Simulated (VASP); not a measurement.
# Electron bands of SnSe

SnSe, orthorhombic, space group Pnma (No. 62), a = 11.536 Å, b = 4.122 Å and c = 4.586 Å. The plot shows bands computed with r²SCAN in VASP (3 × 7 × 6 k-points). Dots are the computed points. Zero is the top of the valence band.

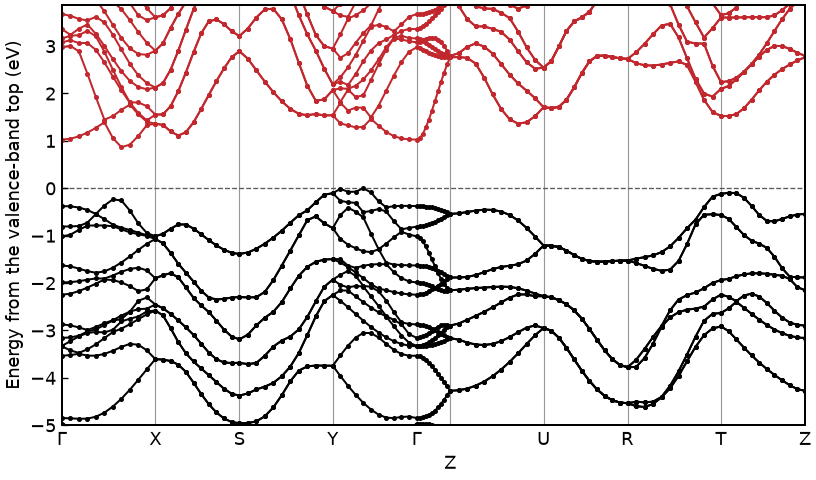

On the lines shown, the highest filled state is between Y and Γ (about 36 % of the way from Y), the lowest empty one between X and Γ (about 36 % of the way from X). The gap between them is 0.87 eV and indirect; the smallest vertical gap is 1.12 eV, between X and Γ (about 36 % of the way from X). Spin–orbit coupling is left out; with Sn in the crystal it would split and shift some of these bands, gaps included.

Cost of the run (VASP, SCF and bands, r2SCAN+rVV10, SnSe, 8 atoms, k-mesh 3×7×6, cutoff 400 eV): 9.8 min of wall time on 4 MPI ranks of Intel Xeon 6975P-C (Granite Rapids), shared host.
